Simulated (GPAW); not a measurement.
# LiBr (Fm-3m): one start, several treatments of the self-energy

Wanted: the gap of LiBr (Fm-3m) under several approximations, with cost.

Main program and level: GPAW 26.7.0; PBE and many-body steps on it, plane waves.

### 1. The starting structure

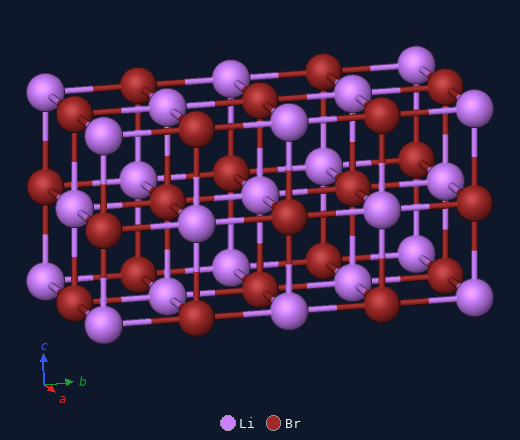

The cell as given, slightly off an axis (lithium purple, bromine red). 1×2×1 cells are drawn. This picture shows the conventional cell, with its axes. Some periodic images of atoms are drawn too.

Structure file:

```cif
data_structure
_symmetry_space_group_name_H-M 'P 1'
_symmetry_Int_Tables_number 1
_cell_length_a 3.8900
_cell_length_b 3.8900
_cell_length_c 3.8900
_cell_angle_alpha 60.000
_cell_angle_beta 60.000
_cell_angle_gamma 60.000
_cell_volume 41.62
loop_
_atom_site_label
_atom_site_type_symbol
_atom_site_fract_x
_atom_site_fract_y
_atom_site_fract_z
_atom_site_occupancy
Li1 Li 0.00000 0.00000 0.00000 1
Br2 Br 0.50000 0.50000 0.50000 1
```

The cell and positions come from the Crystallography Open Database and are kept as given unless a step says otherwise.

### 2. Empty states on the mesh, 6×6×6 mesh, 228 bands

This step: GPAW 26.7.0; DFT, PBE, plane waves, PAW.

The sums over transitions need many empty states on a uniform mesh; this step solves for them.

Contents of run.py:

```python
import json
import numpy as np
from gpaw.mpi import world
from gpaw import GPAW

calc = GPAW('gs.gpw').fixed_density(kpts={'size': (6, 6, 6), 'gamma': True},
    parallel={'domain': 1, 'band': 1},
    txt='nscf.txt')
calc.diagonalize_full_hamiltonian(nbands=228)
calc.write('full.gpw', mode='all')
res = {}
kpts = calc.get_ibz_k_points()
res['kpts'] = kpts
res['eigenvalues'] = [calc.get_eigenvalues(kpt=k) for k in range(len(kpts))]
res['n_electrons'] = calc.get_number_of_electrons()

if world.rank == 0:
    with open('result.json', 'w') as f:
        json.dump(res, f, default=lambda x: x.tolist())
```

Run with:

```sh
mpirun -n 4 gpaw python run.py
```

Numbers of over 12 decimals in the logs are rounded to 6 here.

The program printed:

```text
Diagonalizing LCAO Hamiltonian
Converting LCAO to pw mode
convergence criteria:
- Maximum integral of absolute [eigenst]ate change: 4e-08 eV^2 / valence electron
maximum number of iterations: 100

SCF iterations
|iter     |     time |      energy | eigst |  dens |
|iter:   1|  |             | +0.89 |       |
|iter:   2|  |             | -0.59 |       |
|iter:   3|  |             | -1.41 |       |
|iter:   4|  |             | -2.42 |       |
|iter:   5|  |             | -4.07 |       |
|iter:   6|  |             | -5.72 |       |
|iter:   7|  |             | -6.77 |       |
|iter:   8|  |             | -8.27c|       |
SCF steps: 8
  __  _  _
 | _ |_)|_||  |
 |__||  | ||/\| - 26.7.0

Input parameters:
  mode=PW(ecut=600.0),
  convergence={'density': 1e-06, 'bands': -3},
  gpts=array([24, 24, 24]),
  kpts=MonkhorstPack(size=(6, 6, 6), gamma=True),
  maxiter=100,
  nbands=11,
  occupations=Occupations(name='fermi-dirac', width=0.001, fixmagmom=False),
  parallel={'domain': 1, 'band': 1},
  xc=XC(name='PBE')
Matrix size: 1411x1411
# Writing to full.gpw (mode='all')
  [... matrices ...]

timing:  # [seconds]
  Total: 19.738  # ━━━━━━━━━━━━━━━━━━━━━━━━━━━━━━━━━━━━━━━━━━━━━━━━━━━━━━━━━━
```

Elapsed: 25 s, on 4 MPI ranks of Arm Neoverse N1, shared host; peak memory 1.5 GiB.

This step gave:

- gap: 4.936 eV
- k of the valence top: 0, 0, 0
- k of the conduction bottom: 0, 0, 0
- least direct gap: 4.936 eV
- k points computed: 16
- lowest point of the top converged band, above the valence top: 168.0689 eV

On this mesh the gap is 4.936 eV.

### 3. G0W0, Godby-Needs plasmon pole

G0W0 replaces the xc potential by the self-energy, built once from these orbitals. Only a window of levels is corrected, while the sums run over the empty bands that the input names.

This step: G0W0 with a vertex from the rALDA kernel on PBE, plane waves, PAW.

Contents of run.py:

```python
import json
import numpy as np
from gpaw.mpi import world
from gpaw.response.g0w0 import G0W0

gw = G0W0('full.gpw',
    filename='gw',
    kpts=[0],
    bands=(2, 6),
    ecut=175,
    nbands=218,
    integrate_gamma='WS',
    ppa=True,
    xc='rALDA',
    fxc_mode=None,
    fxc_modes=['GWP', 'GWS', 'GWG'],
    do_GW_too=True)
gw.calculate()
res = {mode: {k: v for k, v in r.items() if k != 'sigma_eskwn'}
       for mode, r in gw.all_results.items()}

if world.rank == 0:
    with open('result.json', 'w') as f:
        json.dump(res, f, default=lambda x: x.tolist())
```

Run with:

```sh
mpirun -n 4 gpaw python run.py
```

The program printed:

```text
Using integrator: PointIntegrator
FrequencyGridDescriptor(from 0.000+0.000j to 0.000+27.211j eV, 2 points)
Nonperiodic BCs:  [False False False]
Using integrator: PointIntegrator
FrequencyGridDescriptor(from 0.000+0.000j to 0.000+27.211j eV, 2 points)
Nonperiodic BCs:  [False False False]
  ___  _ _ _
 |   || | | |
 | | || | | |
 |__ ||_____|
 |___|

BZ k-points: Symmetries present (total): 48

  [... matrices ...]
216 k-points: 6 x 6 x 6 Monkhorst-Pack grid + [1/12,1/12,1/12]
16 k-points in the irreducible part of the Brillouin zone
       k-points in crystal coordinates                weights
   0:     0.00000000    0.00000000    0.00000000          1/216
   1:     0.16666667    0.16666667    0.00000000          6/216
   2:     0.16666667    0.16666667    0.16666667          8/216
   3:     0.33333333    0.16666667    0.16666667         12/216
   4:     0.33333333    0.33333333   -0.33333333         12/216
   5:     0.33333333    0.33333333    0.00000000          6/216
   6:     0.33333333    0.33333333    0.16666667         24/216
   7:     0.33333333    0.33333333    0.33333333          8/216
   8:     0.50000000    0.33333333   -0.33333333         24/216
   9:     0.50000000    0.33333333   -0.16666667         12/216
          ...
  15:     0.50000000    0.50000000    0.50000000          4/216

Distributing spins, k-points and bands (1 x 1 x 4) over 4 processes
Number of blocks: 1

Quasi particle states:
k-points (IBZ indices): [0]
Band range: (2, 6)
  [... matrices ...]
Computational parameters:
Plane wave cut-off: 175 eV
Number of bands: 218
Coulomb cutoff: None
Broadening: 0.1 eV

fxc modes: GW, GWG, GWP, GWS
Kernel: rALDA
Using Godby-Needs plasmon-pole approximation:
  Fitting energy: i*E0, E0 = 1.000 Hartree
Summing all q:

Calculating screened Coulomb potential
No Coulomb truncation
FrequencyGridDescriptor(from 0.000+0.000j to 0.000+27.211j eV, 2 points)
Removing empty qpoint cache files...

Calculating chi0 body with:
    Ground state adapter containing:
    Number of spins: 1
    Number of kpoints: 216
    Number of irreducible kpoints: 16
    Number of completely occupied states: 4
    Number of partially occupied states: 4
    Occupied states memory: 0.84375 M / cpu

    Linear response parametrization:
    q_c: [1.3877787807814457e-17, 1.3877787807814457e-17, 1.3877787807814457e-17]
    Number of frequency points: 2
    Planewave cutoff: 175.0
    Number of bands: 218
    Number of planewaves: 229
    Broadening (eta): 1e-06
    comm.size: 4
    kncomm.size: 4
    blockcomm.size: 1

    Memory estimate of potentially large arrays:
        chi0_wGG: 1.600372 M / cpu
Integrating chi0 body.

Symmetries of q_c:
    Direct symmetries (Uq -> q): 48
    Indirect symmetries (TUq -> q): 0
In total 48 allowed symmetries.

  [... matrices ...]
16 groups of equivalent kpoints. 92.592593% reduction.

Integral kind: response function
Integrating chi0 head and wings.

Symmetries of q_c:
    Direct symmetries (Uq -> q): 48
    Indirect symmetries (TUq -> q): 0
In total 48 allowed symmetries.

  [... matrices ...]
16 groups of equivalent kpoints. 92.592593% reduction.

Integral kind: response function wings
Calculating rALDA kernel at 175.0 eV cutoff
q point 0 complete
q point 1 complete
q point 2 complete
q point 3 complete
q point 4 complete
q point 5 complete
[...]
q point 9 complete
q point 10 complete
q point 11 complete
[... the further q-points ...]

Results:
f:      Occupation numbers
eps:     KS-eigenvalues [eV]
vxc:     KS vxc [eV]
exx:     Exact exchange [eV]
sigma:   Self-energies [eV]
dsigma:  Self-energy derivatives
Z:       Renormalization factors
qp:      QP-energies [eV]

k-point 0 (0): (0.000, 0.000, 0.000)                GWP
band       f     eps     vxc     exx   sigma  dsigma       Z      qp
                                                                  GWP
   2   1.000   0.844 -16.264 -19.835   1.608  -0.246   0.803  -0.731
   3   1.000   0.844 -16.264 -19.835   1.608  -0.246   0.803  -0.731
   4   0.000   5.781 -10.392  -6.257  -3.586  -0.196   0.836   6.239
   5   0.000  11.387  -9.104  -4.418  -3.970  -0.204   0.830  11.982
                                                                  GWS
   2   1.000   0.844 -16.264 -19.835   2.050  -0.211   0.826  -0.411
   3   1.000   0.844 -16.264 -19.835   2.050  -0.211   0.826  -0.411
[...]
GWG
[...]
GW
[...]
3   1.000   0.844 -16.264 -19.835   1.595  -0.230   0.813  -0.761
   4   0.000   5.781 -10.392  -6.257  -3.398  -0.182   0.846   6.403
   5   0.000  11.387  -9.104  -4.418  -3.756  -0.191   0.839  12.168
```

The job ended after 17 min (4 MPI ranks; peak memory 3.7 GiB).

This step gave:

| Quantity | Value |
| --- | --- |
| gap with the vertex in the polarisability | 6.970 eV |
| gap with the vertex in the self-energy | 7.338 eV |
| gap with the vertex in both | 7.158 eV |
| G0W0 gap on the points computed | 7.165 eV |
| least direct G0W0 gap on the computed points | 7.165 eV |
| Z at the valence top | 0.8128 |
| Z at the conduction bottom | 0.8458 |
| starting gap on the mesh | 4.936 eV |
| k of the valence top | 0, 0, 0 |
| k of the conduction bottom | 0, 0, 0 |

The gap on the mesh goes from 4.94 eV to 7.16 eV, a correction of +2.23 eV.

### 4. G0W0 with rALDA vertex

run.py, as its differences from that of step 3:

```diff
@@ -9,4 +9,4 @@
     bands=(2, 6),
-    ecut=175,
-    nbands=218,
+    ecut=105,
+    nbands=101,
     integrate_gamma='WS',
@@ -14,5 +14,3 @@
     xc='rALDA',
-    fxc_mode=None,
-    fxc_modes=['GWP', 'GWS', 'GWG'],
-    do_GW_too=True)
+    fxc_mode='GWG')
 gw.calculate()
```

Run with:

```sh
mpirun -n 4 gpaw python run.py
```

The program printed:

```text
Using integrator: PointIntegrator
FrequencyGridDescriptor(from 0.000+0.000j to 0.000+27.211j eV, 2 points)
Nonperiodic BCs:  [False False False]
Using integrator: PointIntegrator
FrequencyGridDescriptor(from 0.000+0.000j to 0.000+27.211j eV, 2 points)
Nonperiodic BCs:  [False False False]
  ___  _ _ _
 |   || | | |
 | | || | | |
 |__ ||_____|
 |___|

BZ k-points: Symmetries present (total): 48

  [... matrices ...]
216 k-points: 6 x 6 x 6 Monkhorst-Pack grid + [1/12,1/12,1/12]
16 k-points in the irreducible part of the Brillouin zone
       k-points in crystal coordinates                weights
   0:     0.00000000    0.00000000    0.00000000          1/216
   1:     0.16666667    0.16666667    0.00000000          6/216
   2:     0.16666667    0.16666667    0.16666667          8/216
[...]
9:     0.50000000    0.33333333   -0.16666667         12/216
          ...
  15:     0.50000000    0.50000000    0.50000000          4/216

Distributing spins, k-points and bands (1 x 1 x 4) over 4 processes
Number of blocks: 1

Quasi particle states:
k-points (IBZ indices): [0]
Band range: (2, 6)
  [... matrices ...]
Computational parameters:
Plane wave cut-off: 105 eV
Number of bands: 101
Coulomb cutoff: None
Broadening: 0.1 eV

fxc modes: GWG
Kernel: rALDA
Using Godby-Needs plasmon-pole approximation:
  Fitting energy: i*E0, E0 = 1.000 Hartree
Summing all q:

Calculating screened Coulomb potential
No Coulomb truncation
FrequencyGridDescriptor(from 0.000+0.000j to 0.000+27.211j eV, 2 points)
Removing empty qpoint cache files...

Calculating chi0 body with:
    Ground state adapter containing:
    Number of spins: 1
    Number of kpoints: 216
    Number of irreducible kpoints: 16
    Number of completely occupied states: 4
    Number of partially occupied states: 4
    Occupied states memory: 0.84375 M / cpu

    Linear response parametrization:
    q_c: [1.3877787807814457e-17, 1.3877787807814457e-17, 1.3877787807814457e-17]
    Number of frequency points: 2
    Planewave cutoff: 105.0
    Number of bands: 101
    Number of planewaves: 113
    Broadening (eta): 1e-06
    comm.size: 4
    kncomm.size: 4
    blockcomm.size: 1

    Memory estimate of potentially large arrays:
        chi0_wGG: 0.389679 M / cpu
Integrating chi0 body.

Symmetries of q_c:
    Direct symmetries (Uq -> q): 48
    Indirect symmetries (TUq -> q): 0
In total 48 allowed symmetries.

  [... matrices ...]
16 groups of equivalent kpoints. 92.592593% reduction.

Integral kind: response function
Integrating chi0 head and wings.

Symmetries of q_c:
    Direct symmetries (Uq -> q): 48
    Indirect symmetries (TUq -> q): 0
In total 48 allowed symmetries.

  [... matrices ...]
16 groups of equivalent kpoints. 92.592593% reduction.

Integral kind: response function wings
Calculating rALDA kernel at 105.0 eV cutoff
q point 0 complete
q point 1 complete
q point 2 complete
[...]
q point 10 complete
q point 11 complete
[... the further q-points ...]

Results:
f:      Occupation numbers
eps:     KS-eigenvalues [eV]
vxc:     KS vxc [eV]
exx:     Exact exchange [eV]
sigma:   Self-energies [eV]
dsigma:  Self-energy derivatives
Z:       Renormalization factors
qp:      QP-energies [eV]

k-point 0 (0): (0.000, 0.000, 0.000)                GWG
band       f     eps     vxc     exx   sigma  dsigma       Z      qp
                                                                  GWG
   2   1.000   0.844 -16.264 -19.835   2.206  -0.222   0.818  -0.272
   3   1.000   0.844 -16.264 -19.835   2.206  -0.222   0.818  -0.272
   4   0.000   5.781 -10.392  -6.257  -2.882  -0.168   0.856   6.854
   5   0.000  11.387  -9.104  -4.418  -3.178  -0.179   0.848  12.666
```

The job ended after 4 min (4 MPI ranks; peak memory 2.3 GiB).

This step gave:

- quasiparticle gap on the points computed: 7.126 eV
- least direct quasiparticle gap on the computed points: 7.126 eV
- Z at the valence top: 0.8182
- Z at the conduction bottom: 0.8562
- starting gap on the mesh: 4.936 eV
- k of the valence top: 0, 0, 0
- k of the conduction bottom: 0, 0, 0

Against G0W0 in GPAW (6×6×6 mesh, 218 bands, screening to 175 eV, Godby-Needs plasmon pole), the gap moves by −0.039 eV.

### 5. The runs together

Times are wall times on 4 MPI ranks of Arm Neoverse N1, shared host, good to a factor of about two.

```
                           run   mesh  bands  screening cutoff (eV)  DFT gap (eV)  gap on the mesh (eV)  direct (eV)    time
G0W0, Godby-Needs plasmon pole  6×6×6    218                    175         4.936                 7.165        7.165  17 min
        G0W0 with rALDA vertex  6×6×6    101                    105         4.936                 7.126        7.126   4 min
```

### 6. Results

* G0W0, Godby-Needs plasmon pole: 7.165 eV
* G0W0 with rALDA vertex: 7.126 eV
* known limits: not at the basis limit; no spin-orbit coupling

What this shows: G0W0 with rALDA vertex: −0.039 eV against G0W0, Godby-Needs plasmon pole, at other bands or cutoff, so not like for like. With the rALDA kernel as a vertex the gap is 6.97 eV (in the polarisability), 7.34 eV (in the self-energy) and 7.16 eV (in both), against 7.16 eV without. Bands and cutoff are finite, so the gap is not at the basis limit. The miss can reach some tenths of an eV and take either sign; the mesh is an error of its own. These stock PAW sets were not made for GW; the filled d or f shell of Br lies in the frozen core, which bears on start and correction. In the G0W0 runs levels were corrected at 1 k point alone, so a gap called «on the mesh» is the least over those, and an edge elsewhere would be missed. The many-body steps are scalar-relativistic: spin-orbit coupling is not in them.

[Paths, hosts, dates, memory and timing lines, banners, echoed tables and standing remarks are left out of the program output.]

[Logs are printed without paths, hosts, clocks, repeated set-up lines and the standing remarks that a program may print on its own settings, such as how far it seeks lower states.]

[Runs of the session that timed out or met a known fault of the program may be left out.]

[Hosts, paths, dates, database ids (printed as entryN), source tags and the programs' standing remarks are cut or masked in the printed files.]
